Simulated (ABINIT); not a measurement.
## Optical-spectrum calculation of RbTaRe (part 1 of 2)

- system: RbTaRe (P-6m2, 3 atoms in the cell)
- method: Kohn-Sham DFT of a periodic cell, PBE, SPMS NC PBE v1.0, no spin polarisation (ABINIT 10.8.3)

The structure was made by swapping elements on the sites of another compound; it need not be a known phase.

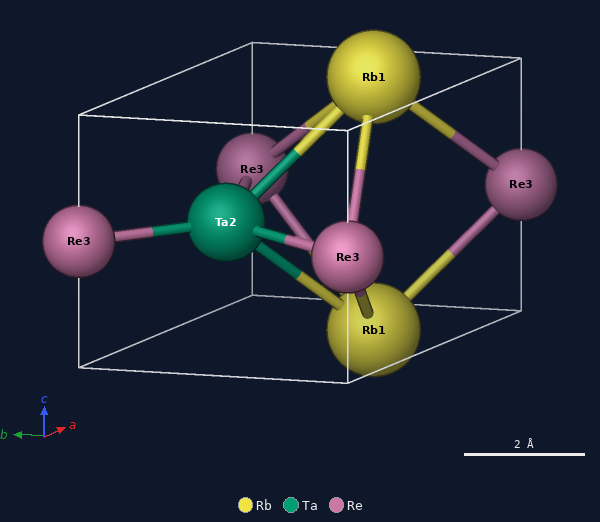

**Figure 1.** The structure (ball-and-stick view of the cell of the calculation, seen at an oblique angle; atoms are numbered from 1 in the order of the input). An atom can appear more than once, as a periodic image. Near neighbours in the periodic cell (some may lie outside the picture): Rb has 6 Re at 3.45 Å and 6 Ta at 3.45 Å; Ta has 6 Rb at 3.45 Å and 3 Re at 2.62 Å; Re has 6 Rb at 3.45 Å and 3 Ta at 2.62 Å.

**Input file**
```
# Datasets
ndtset 3

# Pseudopotentials
pp_dirpath "./"
pseudos "37_Rb_9_2.8_3.3_pbe_n_v1.0.psp8, 73_Ta_13_2.2_2.6_pbe_n_v1.0.psp8, 75_Re_15_2.4_2.6_pbe_n_v1.0.psp8"

# Structure
acell 4.54427929 4.5442792951 4.48721531 Angstrom
rprim
     1.0000000000     0.0000000000     0.0000000000
    -0.5000000005     0.8660254035     0.0000000000
     0.0000000000     0.0000000000     1.0000000000
ntypat 3
znucl 37 73 75
natom 3
typat 1 2 3
xred
            2/3            1/3            0.0
            1/3            2/3            1/2
            0.0            0.0            1/2

# Plane-wave basis
ecut 14.0

# k points
ngkpt 12 12 10
nshiftk 1
shiftk 0.0 0.0 0.5
istwfk *1

# Exchange and correlation
ixc 11

# Bands and occupations
occopt 6
tsmear 0.2 eV

# SCF cycle
nstep 80

# Output
iomode 3
prteig 0
prtebands 0

# Dataset 1: ground state
nband1 23
tolvrs1 1.0e-12
prtden1 1
prtwf1 0
kptopt1 1

# Dataset 2: empty bands at fixed density
iscf2 -3
getden2 1
nband2 28
nbdbuf2 4
tolwfr2 1.0e-12
nstep2 120
prtden2 0
kptopt2 1

# Dataset 3: wave functions and velocity matrix elements in the full zone
optdriver3 8
wfk_task3 "wfk_optics_fullbz"
getwfk3 2
nband3 24
kptopt3 1
prtevk3 1
inclvkb3 2
```

**File optic.abi**
```
&FILES
 ddkfile_1 = 'runo_DS3_1_EVK.nc',
 ddkfile_2 = 'runo_DS3_2_EVK.nc',
 ddkfile_3 = 'runo_DS3_3_EVK.nc',
 wfkfile = 'runo_DS3_WFK.nc'
/
&PARAMETERS
 broadening = 0.003675,
 domega = 0.002,
 maxomega = 0.8,
 scissor = 0.000000,
 tolerance = 0.002
/
&COMPUTATIONS
 num_lin_comp = 2,
 lin_comp = 11,33,
 num_nonlin_comp = 0
/
```

Launch command:
```bash
abinit run.abi > log 2>&1
optic optic.abi > optic.log 2>&1
```

**The program's output**
```
.Version 10.8.3 of ABINIT
 DATASET    1 : space group P-6 m 2 (#187); Bravais hP (primitive hexag.)
================================================================================
 Values of the parameters that define the memory need for DATASET  1.
     intxc =       0    ionmov =       0      iscf =       7    lmnmax =       8
     lnmax =       8     mgfft =      30  mpssoang =       4    mqgrid =    3001
     natom =       3  nloc_mem =       1    nspden =       1   nspinor =       1
    nsppol =       1      nsym =      12    n1xccc =    2501    ntypat =       3
    occopt =       6   xclevel =       2
       mpw =        1376          nfft =       27000          nkpt =          95
================================================================================
================================================================================

 DATASET    2 : space group P-6 m 2 (#187); Bravais hP (primitive hexag.)
================================================================================
 Values of the parameters that define the memory need for DATASET  2.
     intxc =       0    ionmov =       0      iscf =      -3    lmnmax =       8
     lnmax =       8     mgfft =      30  mpssoang =       4    mqgrid =    3001
     natom =       3  nloc_mem =       1    nspden =       1   nspinor =       1
    nsppol =       1      nsym =      12    n1xccc =    2501    ntypat =       3
    occopt =       6   xclevel =       2
       mpw =        1376          nfft =       27000          nkpt =          95
================================================================================
================================================================================

 DATASET    3 : space group P-6 m 2 (#187); Bravais hP (primitive hexag.)
================================================================================
 Values of the parameters that define the memory need for DATASET  3.
     intxc =       0    ionmov =       0      iscf =       7    lmnmax =       8
     lnmax =       8     mgfft =      30  mpssoang =       4    mqgrid =    3001
     natom =       3  nloc_mem =       1    nspden =       1   nspinor =       1
    nsppol =       1      nsym =      12    n1xccc =    2501    ntypat =       3
    occopt =       6   xclevel =       2
       mpw =        1376          nfft =       27000          nkpt =          95
================================================================================
================================================================================

--------------------------------------------------------------------------------
------------- Echo of variables that govern the present computation ------------
--------------------------------------------------------------------------------
 -outvars: echo values of preprocessed input variables --------
            acell      8.5874432977E+00  8.5874433074E+00  8.4796080039E+00 Bohr
              amu      8.54678000E+01  1.80947900E+02  1.86207000E+02
             ecut      1.40000000E+01 Hartree
           getden1          0
           getden2          1
           getden3          0
           getwfk1          0
           getwfk2          0
           getwfk3          2
             iscf1          7
             iscf2         -3
             iscf3          7
              ixc          11
           jdtset        1    2    3
                       outvar_i_n : Printing only first  50 k-points.
         kptrlatt       12    0    0      0   12    0      0    0   10
          kptrlen      8.47960800E+01
            natom           3
            nband1         23
            nband2         28
            nband3         24
           nbdbuf1          0
           nbdbuf2          4
           nbdbuf3          0
           ndtset           3
            ngfft          30      30      30
             nkpt          95
            nstep1         80
            nstep2        120
            nstep3         80
             nsym          12
           ntypat           3
                       prtocc : prtvol=0, do not print more k-points.
                       prtocc : prtvol=0, do not print more k-points.
                       prtocc : prtvol=0, do not print more k-points.
           occopt           6
        optdriver1          0
        optdriver2          0
        optdriver3          8
           prtden1          1
           prtden2          0
           prtden3          1
        prtebands           0
           prteig           0
           prtevk1          0
           prtevk2          0
           prtevk3          1
            prtwf1          0
            prtwf2          1
            prtwf3          1
            rprim      1.0000000000E+00  0.0000000000E+00  0.0000000000E+00
                      -5.0000000050E-01  8.6602540350E-01  0.0000000000E+00
                       0.0000000000E+00  0.0000000000E+00  1.0000000000E+00
           shiftk      0.00000000E+00  0.00000000E+00  5.00000000E-01
          spgroup         187
           tolvrs1     1.00000000E-12
           tolvrs2     0.00000000E+00
           tolvrs3     0.00000000E+00
           tolwfr1     0.00000000E+00
           tolwfr2     1.00000000E-12
           tolwfr3     0.00000000E+00
           tsmear      7.34986444E-03 Hartree
            typat      1  2  3
         wfk_task1          0
         wfk_task2          0
         wfk_task3          7
                       outvars : Printing only first  50 k-points.
           xangst      2.2721396434E+00  1.3118204367E+00  0.0000000000E+00
                      -3.2147598159E-09  2.6236408734E+00  2.2436076550E+00
                       0.0000000000E+00  0.0000000000E+00  2.2436076550E+00
            xcart      4.2937216458E+00  2.4789813518E+00  0.0000000000E+00
                      -6.0750156126E-09  4.9579627035E+00  4.2398040019E+00
                       0.0000000000E+00  0.0000000000E+00  4.2398040019E+00
             xred      6.6666666667E-01  3.3333333333E-01  0.0000000000E+00
                       3.3333333333E-01  6.6666666667E-01  5.0000000000E-01
                       0.0000000000E+00  0.0000000000E+00  5.0000000000E-01
            znucl       37.00000   73.00000   75.00000

================================================================================

 chkinp: Checking input parameters for consistency, jdtset=   1.

 chkinp: Checking input parameters for consistency, jdtset=   2.

 chkinp: Checking input parameters for consistency, jdtset=   3.

================================================================================
== DATASET  1 ==================================================================

--- !DatasetInfo
iteration_state: {dtset: 1, }
dimensions: {natom: 3, nkpt: 95, mband: 23, nsppol: 1, nspinor: 1, nspden: 1, mpw: 1376, }
cutoff_energies: {ecut:  14.0, pawecutdg:  -1.0, }
electrons: {nelect:   3.70000000E+01, charge:   0.00000000E+00, occopt:   6.00000000E+00, tsmear:   7.34986444E-03, }
meta: {optdriver: 0, ionmov: 0, optcell: 0, iscf: 7, paral_kgb: 0, }
...

 Exchange-correlation functional for the present dataset will be:
  GGA: Perdew-Burke-Ernzerhof functional - ixc=11
  J.P.Perdew, K.Burke, M.Ernzerhof, PRL 77, 3865 (1996)

 Real(R)+Recip(G) space primitive vectors, cartesian coordinates (Bohr,Bohr^-1):
 R(1)=  8.5874433  0.0000000  0.0000000  G(1)=  0.1164491  0.0672319  0.0000000
 R(2)= -4.2937217  7.4369441  0.0000000  G(2)=  0.0000000  0.1344638  0.0000000
 R(3)=  0.0000000  0.0000000  8.4796080  G(3)=  0.0000000  0.0000000  0.1179300
 Unit cell volume ucvol=  5.4154453E+02 bohr^3
 Angles (23,13,12)=  9.00000000E+01  9.00000000E+01  1.20000000E+02 degrees

 getcut: wavevector=  0.0000  0.0000  0.0000  ngfft=  30  30  30
         ecut(hartree)=     14.000   => boxcut(ratio)=   2.07563

--- Pseudopotential description ------------------------------------------------
- pspini: atom type   1  psp file is ./37_Rb_9_2.8_3.3_pbe_n_v1.0.psp8
  37.00000   9.00000    220723                znucl, zion, pspdat
    8   11    2    4       600   0.00000      pspcod,pspxc,lmax,lloc,mmax,r2well
    5.99000000000000    7.00000000000000    0.00000000000000   rchrg,fchrg,qchrg
     nproj     2     2     2
     extension_switch     1

- pspini: atom type   2  psp file is ./73_Ta_13_2.2_2.6_pbe_n_v1.0.psp8
  73.00000  13.00000    210704                znucl, zion, pspdat
    8   11    3    4       600   0.00000      pspcod,pspxc,lmax,lloc,mmax,r2well
    5.99000000000000    5.00000000000000    0.00000000000000   rchrg,fchrg,qchrg
     nproj     2     2     2     2
     extension_switch     1

- pspini: atom type   3  psp file is ./75_Re_15_2.4_2.6_pbe_n_v1.0.psp8
  75.00000  15.00000    220727                znucl, zion, pspdat
    8   11    3    4       600   0.00000      pspcod,pspxc,lmax,lloc,mmax,r2well
    5.99000000000000    4.00000000000000    0.00000000000000   rchrg,fchrg,qchrg
     nproj     2     2     2     2
     extension_switch     1

   4.52887853E+03                                ecore*ucvol(ha*bohr**3)
--------------------------------------------------------------------------------

================================================================================

--- !BeginCycle
iteration_state: {dtset: 1, }
solver: {iscf: 7, nstep: 80, nline: 4, wfoptalg: 0, }
tolerances: {tolvrs: 1.00E-12, }
...

     iter   Etot(hartree)      deltaE(h)  residm     vres2
 ETOT  1  -178.40648967383    -1.784E+02 7.701E-02 2.321E+02
 ETOT  2  -176.56298268029     1.844E+00 1.591E-02 3.136E+03
 ETOT  3  -178.62822085821    -2.065E+00 1.697E-02 5.932E+01
 ETOT  4  -178.66804061949    -3.982E-02 3.260E-03 1.224E+00
 ETOT  5  -178.66811001995    -6.940E-05 1.519E-03 1.036E+00
 ETOT  6  -178.66870561701    -5.956E-04 6.405E-04 4.933E-02
 ETOT  7  -178.66873709118    -3.147E-05 1.073E-03 1.131E-03
 ETOT  8  -178.66873775527    -6.641E-07 4.694E-04 4.034E-05
 ETOT  9  -178.66873777505    -1.978E-08 8.102E-04 1.067E-05
 ETOT 10  -178.66873778176    -6.714E-09 3.031E-04 4.523E-08
 ETOT 11  -178.66873778178    -2.282E-11 2.756E-04 8.518E-09
 ETOT 12  -178.66873778179    -5.031E-12 2.295E-04 8.086E-11
 ETOT 13  -178.66873778179     4.547E-13 1.578E-04 1.602E-12
 ETOT 14  -178.66873778179    -9.095E-13 1.160E-04 2.157E-13

 At SCF step   14       vres2   =  2.16E-13 < tolvrs=  1.00E-12 =>converged.

 Cartesian components of stress tensor (hartree/bohr^3)
  sigma(1 1)=  1.84643524E-04  sigma(3 2)=  0.00000000E+00
  sigma(2 2)=  1.84643499E-04  sigma(3 1)=  0.00000000E+00
  sigma(3 3)= -1.47471467E-04  sigma(2 1)=  1.91482207E-11
```

Run time: the ABINIT run behind this (3 atoms in its input) took 6.8 min of wall time on one thread of Arm Neoverse V1. The host was shared, so the time is rough.
